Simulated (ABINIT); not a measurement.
# Rpa calculation of BaTiO3 (part 1 of 4)

BaTiO3 (R3m, 5 atoms in the cell), computed with Kohn-Sham DFT of a periodic cell, LDA, PseudoDojo NC SR LDA v0.4.1 standard, RPA, no spin polarisation (ABINIT 10.8.3).

The structure derives from an entry of the Crystallography Open Database.

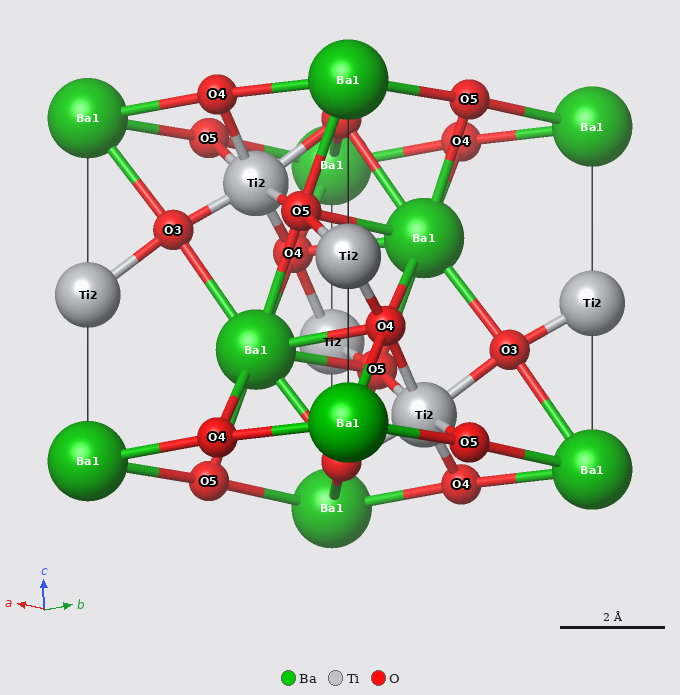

The structure as given in the input (ball-and-stick view of the cell 3 times as large as that of the calculation, set on its symmetry axes, seen at an oblique angle; atoms are numbered from 1 in the order of the input). An atom can appear more than once, as a periodic image.

Input file:
```
ndtset 5

pp_dirpath "./"
pseudos "Ba.upf, Ti.upf, O.upf"

acell 4.0042 4.0042 4.0042 Angstrom
rprim
     0.7061002468     0.4076671676     0.5789904333
    -0.7061002468     0.4076671676     0.5789904333
     0.0000000000    -0.8153343352     0.5789904333
ntypat 3
znucl 56 22 8
natom 5
typat 1 2 3 3 3
xred
            0.0            0.0            0.0
   0.4845000000   0.4845000000   0.4845000000
   0.5086000000   0.0175000000   0.5086000000
   0.0175000000   0.5086000000   0.5086000000
   0.5086000000   0.5086000000   0.0175000000

ecut 35.0

kptopt 1
ngkpt 3 3 3
nshiftk 1
shiftk 0.0 0.0 0.0
istwfk *1

ixc 7

occopt 1

nstep 80
diemac 6.0

iomode 3
prteig 0
prtebands 0

nband1 20
tolvrs1 1.0e-12
prtden1 1
prtwf1 0

iscf2 -2
getden2 1
nband2 314
nbdbuf2 28
tolwfr2 1.0e-12
nstep2 120
prtden2 0

optdriver3 3
getwfk3 2
nband3 131
ecuteps3 5.0
ecutwfn3 21.0
inclvkb3 2
gwcalctyp3 1
gwrpacorr3 1
nfreqim3 6

optdriver4 3
getwfk4 2
nband4 203
ecuteps4 6.7
ecutwfn4 21.0
inclvkb4 2
gwcalctyp4 1
gwrpacorr4 1
nfreqim4 6

optdriver5 3
getwfk5 2
nband5 286
ecuteps5 8.4
ecutwfn5 21.0
inclvkb5 2
gwcalctyp5 1
gwrpacorr5 1
nfreqim5 6
```

Launched with:
```bash
mpirun --bind-to none -np 4 abinit run.abi > log 2>&1
```

What the program printed:
```
.Version 10.8.3 of ABINIT
 DATASET    1 : space group R3 m (#160); Bravais hR (rhombohedral)
================================================================================
 Values of the parameters that define the memory need for DATASET  1.
     intxc =       0    ionmov =       0      iscf =       7    lmnmax =       6
     lnmax =       6     mgfft =      45  mpssoang =       3    mqgrid =    3001
     natom =       5  nloc_mem =       1    nspden =       1   nspinor =       1
    nsppol =       1      nsym =       6    n1xccc =    2501    ntypat =       3
    occopt =       1   xclevel =       1
       mpw =        4337          nfft =       91125          nkpt =           6
================================================================================
================================================================================

 DATASET    2 : space group R3 m (#160); Bravais hR (rhombohedral)
================================================================================
 Values of the parameters that define the memory need for DATASET  2.
     intxc =       0    ionmov =       0      iscf =      -2    lmnmax =       6
     lnmax =       6     mgfft =      45  mpssoang =       3    mqgrid =    3001
     natom =       5  nloc_mem =       1    nspden =       1   nspinor =       1
    nsppol =       1      nsym =       6    n1xccc =    2501    ntypat =       3
    occopt =       1   xclevel =       1
       mpw =        4337          nfft =       91125          nkpt =           6
================================================================================
================================================================================

 DATASET    3 : space group R3 m (#160); Bravais hR (rhombohedral)
================================================================================
 Values of the parameters that define the memory need for DATASET  3.
     intxc =       0    ionmov =       0      iscf =       7    lmnmax =       6
     lnmax =       6     mgfft =      32  mpssoang =       3    mqgrid =    3001
     natom =       5  nloc_mem =       1    nspden =       1   nspinor =       1
    nsppol =       1      nsym =       6    n1xccc =    2501    ntypat =       3
    occopt =       1   xclevel =       1
       mpw =        2007          nfft =       32768          nkpt =           6
================================================================================
================================================================================

 DATASET    4 : space group R3 m (#160); Bravais hR (rhombohedral)
================================================================================
 Values of the parameters that define the memory need for DATASET  4.
     intxc =       0    ionmov =       0      iscf =       7    lmnmax =       6
     lnmax =       6     mgfft =      32  mpssoang =       3    mqgrid =    3001
     natom =       5  nloc_mem =       1    nspden =       1   nspinor =       1
    nsppol =       1      nsym =       6    n1xccc =    2501    ntypat =       3
    occopt =       1   xclevel =       1
       mpw =        2007          nfft =       32768          nkpt =           6
================================================================================
================================================================================

 DATASET    5 : space group R3 m (#160); Bravais hR (rhombohedral)
================================================================================
 Values of the parameters that define the memory need for DATASET  5.
     intxc =       0    ionmov =       0      iscf =       7    lmnmax =       6
     lnmax =       6     mgfft =      32  mpssoang =       3    mqgrid =    3001
     natom =       5  nloc_mem =       1    nspden =       1   nspinor =       1
    nsppol =       1      nsym =       6    n1xccc =    2501    ntypat =       3
    occopt =       1   xclevel =       1
       mpw =        2007          nfft =       32768          nkpt =           6
================================================================================
================================================================================

--------------------------------------------------------------------------------
------------- Echo of variables that govern the present computation ------------
--------------------------------------------------------------------------------
 -outvars: echo values of preprocessed input variables --------
            acell      7.5668413534E+00  7.5668413534E+00  7.5668413534E+00 Bohr
              amu      1.37327000E+02  4.78800000E+01  1.59994000E+01
           diemac      6.00000000E+00
             ecut1     3.50000000E+01 Hartree
             ecut2     3.50000000E+01 Hartree
             ecut3     2.10000000E+01 Hartree
             ecut4     2.10000000E+01 Hartree
             ecut5     2.10000000E+01 Hartree
          ecuteps1     0.00000000E+00 Hartree
          ecuteps2     0.00000000E+00 Hartree
          ecuteps3     5.00000000E+00 Hartree
          ecuteps4     6.70000000E+00 Hartree
          ecuteps5     8.40000000E+00 Hartree
          ecutwfn1     0.00000000E+00 Hartree
          ecutwfn2     0.00000000E+00 Hartree
          ecutwfn3     2.10000000E+01 Hartree
          ecutwfn4     2.10000000E+01 Hartree
          ecutwfn5     2.10000000E+01 Hartree
           getden1          0
           getden2          1
           getden3          0
           getden4          0
           getden5          0
           getwfk1          0
           getwfk2          0
           getwfk3          2
           getwfk4          2
           getwfk5          2
        gwcalctyp1          0
        gwcalctyp2          0
        gwcalctyp3          1
        gwcalctyp4          1
        gwcalctyp5          1
        gwrpacorr1          0
        gwrpacorr2          0
        gwrpacorr3          1
        gwrpacorr4          1
        gwrpacorr5          1
             iscf1          7
             iscf2         -2
             iscf3          7
             iscf4          7
             iscf5          7
              ixc           7
           jdtset        1    2    3    4    5
         kptrlatt        3    0    0      0    3    0      0    0    3
          kptrlen      2.27005241E+01
            natom           5
            nband1         20
            nband2        314
            nband3        131
            nband4        203
            nband5        286
           nbdbuf1          0
           nbdbuf2         28
           nbdbuf3          0
           nbdbuf4          0
           nbdbuf5          0
           ndtset           5
          nfreqim1         -1
          nfreqim2         -1
          nfreqim3          6
          nfreqim4          6
          nfreqim5          6
            ngfft1         45      45      45
            ngfft2         45      45      45
            ngfft3         32      32      32
            ngfft4         32      32      32
            ngfft5         32      32      32
             nkpt           6
           npweps1          0
           npweps2          0
           npweps3        251
           npweps4        365
           npweps5        485
            nstep1         80
            nstep2        120
            nstep3         80
            nstep4         80
            nstep5         80
             nsym           6
           ntypat           3
        optdriver1          0
        optdriver2          0
        optdriver3          3
        optdriver4          3
        optdriver5          3
           prtden1          1
           prtden2          0
           prtden3          1
           prtden4          1
           prtden5          1
        prtebands           0
           prteig           0
            prtwf1          0
            prtwf2          1
            prtwf3          1
            prtwf4          1
            prtwf5          1
            rprim      7.0610024680E-01  4.0766716760E-01  5.7899043330E-01
                      -7.0610024680E-01  4.0766716760E-01  5.7899043330E-01
                       0.0000000000E+00 -8.1533433520E-01  5.7899043330E-01
          spgroup         160
           tolvrs1     1.00000000E-12
           tolvrs2     0.00000000E+00
           tolvrs3     0.00000000E+00
           tolvrs4     0.00000000E+00
           tolvrs5     0.00000000E+00
           tolwfr1     0.00000000E+00
           tolwfr2     1.00000000E-12
           tolwfr3     0.00000000E+00
           tolwfr4     0.00000000E+00
           tolwfr5     0.00000000E+00
            typat      1  2  3  3  3
           xangst      0.0000000000E+00  0.0000000000E+00  0.0000000000E+00
                       3.9801939823E-17 -3.9420468885E-17  3.3697849421E+00
                       1.3885197413E+00 -8.0166224649E-01  2.3988417472E+00
                      -1.3885197413E+00 -8.0166224649E-01  2.3988417472E+00
                       2.6418761282E-16  1.6033244930E+00  2.3988417472E+00
            xcart      0.0000000000E+00  0.0000000000E+00  0.0000000000E+00
                       7.5214765545E-17 -7.4493889947E-17  6.3679706438E+00
                       2.6239220315E+00 -1.5149220913E+00  4.5331539217E+00
                      -2.6239220315E+00 -1.5149220913E+00  4.5331539217E+00
                       4.9924223410E-16  3.0298441827E+00  4.5331539217E+00
             xred      0.0000000000E+00  0.0000000000E+00  0.0000000000E+00
                       4.8450000000E-01  4.8450000000E-01  4.8450000000E-01
                       5.0860000000E-01  1.7500000000E-02  5.0860000000E-01
                       1.7500000000E-02  5.0860000000E-01  5.0860000000E-01
                       5.0860000000E-01  5.0860000000E-01  1.7500000000E-02
            znucl       56.00000   22.00000    8.00000

================================================================================

 chkinp: Checking input parameters for consistency, jdtset=   1.

 chkinp: Checking input parameters for consistency, jdtset=   2.

 chkinp: Checking input parameters for consistency, jdtset=   3.

 chkinp: Checking input parameters for consistency, jdtset=   4.

 chkinp: Checking input parameters for consistency, jdtset=   5.

================================================================================
== DATASET  1 ==================================================================

--- !DatasetInfo
iteration_state: {dtset: 1, }
dimensions: {natom: 5, nkpt: 6, mband: 20, nsppol: 1, nspinor: 1, nspden: 1, mpw: 4337, }
cutoff_energies: {ecut:  35.0, pawecutdg:  -1.0, }
electrons: {nelect:   4.00000000E+01, charge:   0.00000000E+00, occopt:   1.00000000E+00, tsmear:   1.00000000E-02, }
meta: {optdriver: 0, ionmov: 0, optcell: 0, iscf: 7, paral_kgb: 0, }
...

 Exchange-correlation functional for the present dataset will be:
  LDA: Perdew-Wang 92 LSD fit to Ceperley-Alder data - ixc=7
  J.P.Perdew and Y.Wang, PRB 45, 13244 (1992)

 Real(R)+Recip(G) space primitive vectors, cartesian coordinates (Bohr,Bohr^-1):
 R(1)=  5.3429485  3.0847528  4.3811288  G(1)=  0.0935813  0.0540292  0.0760839
 R(2)= -5.3429485  3.0847528  4.3811288  G(2)= -0.0935813  0.0540292  0.0760839
 R(3)=  0.0000000 -6.1695056  4.3811288  G(3)=  0.0000000 -0.1080584  0.0760839
 Unit cell volume ucvol=  4.3325005E+02 bohr^3
 Angles (23,13,12)=  8.98370000E+01  8.98370000E+01  8.98370000E+01 degrees

 getcut: wavevector=  0.0000  0.0000  0.0000  ngfft=  45  45  45
         ecut(hartree)=     35.000   => boxcut(ratio)=   2.18345

--- Pseudopotential description ------------------------------------------------
- pspini: atom type   1  psp file is ./Ba.upf
  56.00000  10.00000  180309                  znucl, zion, pspdat
12 -1012 2 -1 1912                            pspcod,pspxc,lmax,lloc,mmax
     nproj     2     2     2

- pspini: atom type   2  psp file is ./Ti.upf
  22.00000  12.00000  180309                  znucl, zion, pspdat
12 -1012 2 -1 1568                            pspcod,pspxc,lmax,lloc,mmax
     nproj     2     2     2

- pspini: atom type   3  psp file is ./O.upf
   8.00000   6.00000  201201                  znucl, zion, pspdat
12 -1012 2 -1 926                             pspcod,pspxc,lmax,lloc,mmax
     nproj     2     2     1

   2.38488445E+03                                ecore*ucvol(ha*bohr**3)
--------------------------------------------------------------------------------

================================================================================

--- !BeginCycle
iteration_state: {dtset: 1, }
solver: {iscf: 7, nstep: 80, nline: 4, wfoptalg: 0, }
tolerances: {tolvrs: 1.00E-12, }
...

     iter   Etot(hartree)      deltaE(h)  residm     vres2
 ETOT  1  -136.84078240313    -1.368E+02 2.145E-01 1.402E+03
 ETOT  2  -133.57274626132     3.268E+00 3.764E-02 1.434E+04
 ETOT  3  -137.32308931207    -3.750E+00 5.250E-02 2.351E+02
 ETOT  4  -137.35207765964    -2.899E-02 1.233E-02 1.587E+02
 ETOT  5  -137.38973287599    -3.766E-02 4.794E-04 2.373E+01
 ETOT  6  -137.39215705017    -2.424E-03 1.373E-04 8.731E+00
 ETOT  7  -137.39395733642    -1.800E-03 4.937E-05 8.862E-01
 ETOT  8  -137.39420769339    -2.504E-04 7.695E-06 1.531E-01
 ETOT  9  -137.39424295181    -3.526E-05 3.861E-06 2.680E-02
 ETOT 10  -137.39425086457    -7.913E-06 6.071E-07 2.449E-03
 ETOT 11  -137.39425132177    -4.572E-07 4.961E-07 1.400E-03
 ETOT 12  -137.39425158748    -2.657E-07 5.132E-08 1.550E-04
 ETOT 13  -137.39425161329    -2.580E-08 5.936E-08 1.212E-05
 ETOT 14  -137.39425162099    -7.707E-09 4.130E-09 5.611E-07
 ETOT 15  -137.39425162193    -9.355E-10 5.155E-09 1.098E-06
 ETOT 16  -137.39425162232    -3.878E-10 3.635E-10 1.042E-07
 ETOT 17  -137.39425162237    -5.687E-11 5.516E-10 1.579E-07
 ETOT 18  -137.39425162243    -5.809E-11 3.492E-11 4.012E-08
 ETOT 19  -137.39425162244    -1.077E-11 4.656E-11 8.004E-09
 ETOT 20  -137.39425162244     1.876E-12 2.648E-12 9.173E-09
 ETOT 21  -137.39425162245    -4.889E-12 3.420E-12 5.535E-09
 ETOT 22  -137.39425162245    -1.307E-12 4.866E-13 2.112E-09
 ETOT 23  -137.39425162245     7.674E-13 3.068E-13 1.158E-11
 ETOT 24  -137.39425162245    -1.421E-12 5.581E-14 1.380E-11
 ETOT 25  -137.39425162245     8.527E-13 3.440E-14 6.327E-12
 ETOT 26  -137.39425162245    -2.132E-12 6.903E-15 7.595E-13

 At SCF step   26       vres2   =  7.59E-13 < tolvrs=  1.00E-12 =>converged.

 Cartesian components of stress tensor (hartree/bohr^3)
  sigma(1 1)=  2.38731429E-04  sigma(3 2)=  0.00000000E+00
  sigma(2 2)=  2.38731427E-04  sigma(3 1)=  0.00000000E+00
  sigma(3 3)=  2.41315774E-04  sigma(2 1)=  0.00000000E+00

--- !ResultsGS
iteration_state: {dtset: 1, }
comment   : Summary of ground state results
lattice_vectors:
- [  5.3429485,   3.0847528,   4.3811288, ]
- [ -5.3429485,   3.0847528,   4.3811288, ]
- [  0.0000000,  -6.1695056,   4.3811288, ]
lattice_lengths: [   7.56684,    7.56684,    7.56684, ]
lattice_angles: [ 89.837,  89.837,  89.837, ] # degrees, (23, 13, 12)
lattice_volume:   4.3325005E+02
convergence: {deltae: -2.132E-12, res2:  7.595E-13, residm:  6.903E-15, diffor: null, }
etotal    :  -1.37394252E+02
entropy   :   0.00000000E+00
fermie    :   2.17277945E-01
cartesian_stress_tensor: # hartree/bohr^3
- [  2.38731429E-04,   0.00000000E+00,   0.00000000E+00, ]
- [  0.00000000E+00,   2.38731427E-04,   0.00000000E+00, ]
- [  0.00000000E+00,   0.00000000E+00,   2.41315774E-04, ]
pressure_GPa:  -7.0491E+00
xred      :
- [  0.0000E+00,   0.0000E+00,   0.0000E+00, Ba]
- [  4.8450E-01,   4.8450E-01,   4.8450E-01, Ti]
- [  5.0860E-01,   1.7500E-02,   5.0860E-01,  O]
- [  1.7500E-02,   5.0860E-01,   5.0860E-01,  O]
- [  5.0860E-01,   5.0860E-01,   1.7500E-02,  O]
cartesian_forces: # hartree/bohr
- [ -2.08710452E-22,  -5.28669913E-21,  -3.38204433E-03, ]
- [  2.04964060E-19,  -2.00738942E-19,  -7.17893418E-03, ]
- [ -3.55617160E-04,   2.05315663E-04,   3.52032617E-03, ]
- [  3.55617160E-04,   2.05315663E-04,   3.52032617E-03, ]
- [  2.87736931E-19,  -4.10631326E-04,   3.52032617E-03, ]
force_length_stats: {min:   3.38204433E-03, max:   7.17893418E-03, mean:   4.23871238E-03, }
...

 Integrated electronic density in atomic spheres:
```

Timing: the ABINIT run behind this (5 atoms in its input) took 3.8 min of wall time on 4 MPI ranks of AMD EPYC 9R45 (Zen 5). The host was shared with other jobs.
